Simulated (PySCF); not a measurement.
# NH3 (ammonia) at SVWN5/def2-TZVPPD

Aim: the energy change on altering one bond length of NH3 (ammonia) at SVWN5/def2-TZVPPD, from 2 runs. Input form: a Python script.

The results are computed with PySCF 2.14.0.

3 further runs of the same task are left out: 3 set aside as unsound or not needed.

**Experimental background.**

NIST CCCBDB quotes, for the gas: dipole moment 1.47 D.

The results are compared with them further down.

## 1. The system as given

The species is NH3 (4 atoms), meant as a singlet with charge 0. SMILES: `N`. The coordinates come from a PBE0-D4/def2-TZVP relaxation.

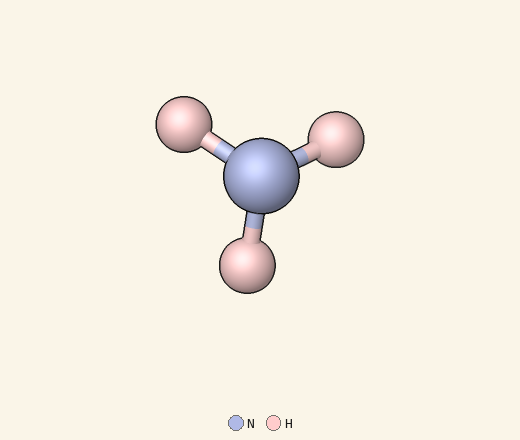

The structure, seen from a chosen angle (nitrogen light blue, hydrogen pink).

## 2. The energy at SVWN5/def2-TZVPPD

File mol.xyz:

```xyz
4
H3N
N     -0.069910     0.249470     0.110930
H      0.490470    -0.301820     0.749180
H     -0.887480    -0.301940    -0.118910
H      0.466920     0.354280    -0.741200
```

File run.py:

```python
# N
from pyscf import gto, dft

mol = gto.M(
    atom='mol.xyz',
    basis='def2-tzvppd',
    spin=0,
    max_memory=1860,
    verbose=4,
)

myscf = dft.RKS(mol)
myscf.xc = 'svwn'
myscf.conv_tol = 1e-10
myscf.grids.level = 5
myscf.kernel()
if not myscf.converged:
    myscf = myscf.newton().run(myscf.mo_coeff, myscf.mo_occ)

etot = myscf.e_tot
print(f'total energy: {etot:.8f} hartree')
```

Run with:

```
OMP_NUM_THREADS=1 python run.py
```

Standard output:

```text
PySCF version 2.14.0

[INPUT] num. atoms = 4
[INPUT] num. electrons = 10
[INPUT] charge = 0
[INPUT] spin (= nelec alpha-beta = 2S) = 0
[INPUT] symmetry False subgroup None
[INPUT] Mole.unit = angstrom
[INPUT] Symbol           X                Y                Z      unit          X                Y                Z       unit  Magmom
[INPUT]  1 N     -0.069910000000   0.249470000000   0.110930000000 AA   -0.132110753368   0.471429976295   0.209627318998 Bohr   0.0
[INPUT]  2 H      0.490470000000  -0.301820000000   0.749180000000 AA    0.926853972315  -0.570357138916   1.415745018002 Bohr   0.0
[INPUT]  3 H     -0.887480000000  -0.301940000000  -0.118910000000 AA   -1.677094141029  -0.570583906051  -0.224707333472 Bohr   0.0
[INPUT]  4 H      0.466920000000   0.354280000000  -0.741200000000 AA    0.882350922082   0.669492171411  -1.400665003528 Bohr   0.0

nuclear repulsion = 11.9495390170729
number of shells = 34
number of NR pGTOs = 109
number of NR cGTOs = 88
basis = def2-tzvppd
ecp = {}

******** <class 'pyscf.dft.rks.RKS'> ********
method = RKS
initial guess = minao
damping factor = 0
level_shift factor = 0
DIIS = <class 'pyscf.scf.diis.CDIIS'>
diis_start_cycle = 1
diis_space = 8
diis_damp = 0
SCF conv_tol = 1e-10
SCF conv_tol_grad = None
SCF max_cycles = 50
direct_scf = True
direct_scf_tol = 1e-13
XC library pyscf.dft.libxc version 7.0.0
    S. Lehtola, C. Steigemann, M. J.T. Oliveira, and M. A.L. Marques.,  SoftwareX 7, 1–5 (2018)
XC functionals = svwn
    P. A. M. Dirac.,  Math. Proc. Cambridge Philos. Soc. 26, 376 (1930)
    F. Bloch.,  Z. Phys. 57, 545 (1929)
    S. H. Vosko, L. Wilk, and M. Nusair.,  Can. J. Phys. 58, 1200 (1980)
radial grids:
    Treutler-Ahlrichs [JCP 102, 346 (1995); DOI:10.1063/1.469408] (M4) radial grids

becke partition: Becke, JCP 88, 2547 (1988); DOI:10.1063/1.454033
pruning grids: <function nwchem_prune>
grids dens level: 5
symmetrized grids: False
atomic radii adjust function: <function treutler_atomic_radii_adjust>
small_rho_cutoff = 0
Set gradient conv threshold to 1e-05
Initial guess from minao.
tot grids = 112736
init E= -55.9937781016136
  HOMO = -0.324156770986455  LUMO = -0.024840747053851  gap/eV = 8.14480
cycle= 1 E= -56.0516945756461  delta_E= -0.0579  |g|= 0.492  |ddm|= 1.13
  HOMO = -0.106840913714123  LUMO = 0.011815487862485  gap/eV = 3.22881
cycle= 2 E= -55.8865266316146  delta_E= 0.165  |g|= 0.983  |ddm|= 0.773
  HOMO = -0.232413947931924  LUMO = -0.0127700616767541  gap/eV = 5.97681
cycle= 3 E= -56.1053159903659  delta_E= -0.219  |g|= 0.0199  |ddm|= 0.513
  HOMO = -0.228304931235826  LUMO = -0.0111392116900717  gap/eV = 5.90938
cycle= 4 E= -56.1054068533164  delta_E= -9.09e-05  |g|= 0.0063  |ddm|= 0.0153
  HOMO = -0.22843443871843  LUMO = -0.011684233156835  gap/eV = 5.89807
cycle= 5 E= -56.1054152293478  delta_E= -8.38e-06  |g|= 0.000861  |ddm|= 0.00375
  HOMO = -0.228679007339089  LUMO = -0.0117970942591299  gap/eV = 5.90166
cycle= 6 E= -56.1054154043085  delta_E= -1.75e-07  |g|= 3.8e-05  |ddm|= 0.0006
  HOMO = -0.228684427996406  LUMO = -0.0118013518552758  gap/eV = 5.90169
cycle= 7 E= -56.1054154045965  delta_E= -2.88e-10  |g|= 4.32e-06  |ddm|= 5.61e-05
  HOMO = -0.228685326832434  LUMO = -0.0118019119006405  gap/eV = 5.90170
cycle= 8 E= -56.1054154046009  delta_E= -4.43e-12  |g|= 3.65e-07  |ddm|= 3.47e-06
  HOMO = -0.228685524948133  LUMO = -0.0118019578956634  gap/eV = 5.90170
Extra cycle  E= -56.105415404601  delta_E= -7.11e-14  |g|= 7.49e-07  |ddm|= 6.98e-07
converged SCF energy = -56.105415404601
total energy: -56.10541540 hartree
```

It took 3.3 s on 1 thread of Arm Neoverse V2, shared host; peak memory 0.29 GiB.

## 3. The distorted shape, same level

File input.xyz:

```xyz
4
H3N
N     -0.338349     0.197060     0.537033
H      0.222031    -0.354230     1.175283
H     -1.155919    -0.354350     0.307193
H      0.466920     0.354280    -0.741200
```

File run.py:

```python
from pyscf import gto, dft

molecule = gto.Mole()
molecule.atom = 'input.xyz'
molecule.basis = 'def2-tzvppd'
molecule.max_memory = 1860
molecule.verbose = 3
molecule.build()

myscf = dft.RKS(molecule, xc='svwn')
myscf.grids.level = 5
myscf.conv_tol = 1e-10
myscf.kernel()
if not myscf.converged:
    myscf = myscf.newton().run(myscf.mo_coeff, myscf.mo_occ)

energy = myscf.e_tot
print('E = %.10f Eh' % energy)
```

Run with:

```
OMP_NUM_THREADS=1 python run.py
```

Standard output:

```text
converged SCF energy = -56.0265700346259
E = -56.0265700346 Eh
```

Run time: 3.9 s. Hardware: 1 thread of Arm Neoverse V2, shared host; peak memory 0.29 GiB.

## 4. What came out

At SVWN5/def2-TZVPPD:

```
                                                         quantity         value
                                        first shape: total energy  -56.10542 Eh
                                       first shape: dipole moment        1.51 D
                                         first shape: HOMO energy      -6.22 eV
                                         first shape: LUMO energy      -0.32 eV
                                       first shape: HOMO–LUMO gap       5.90 eV
                                    distorted shape: total energy  -56.02657 Eh
                                   distorted shape: dipole moment        1.42 D
                                     distorted shape: HOMO energy      -6.21 eV
                                     distorted shape: LUMO energy      -2.25 eV
                                   distorted shape: HOMO–LUMO gap       3.96 eV
energy change with the N1–H4 bond stretched from 1.013 to 1.519 Å      2.145 eV
```

**Reading.** One bond (distorted shape) is far stretched, which a spin-restricted single reference describes badly; a broken-symmetry solution may lie lower. With the N1–H4 bond stretched from 1.013 to 1.519 Å the energy rises by 2.15 eV (207 kJ/mol). The first shape isn't relaxed at this level, so the change isn't measured from a minimum. A restricted reference can't describe the breaking bond well at this length. The measured dipole moment is 1.47 D (NIST CCCBDB); the computed value is 0.04 D (2.6 %) too high.
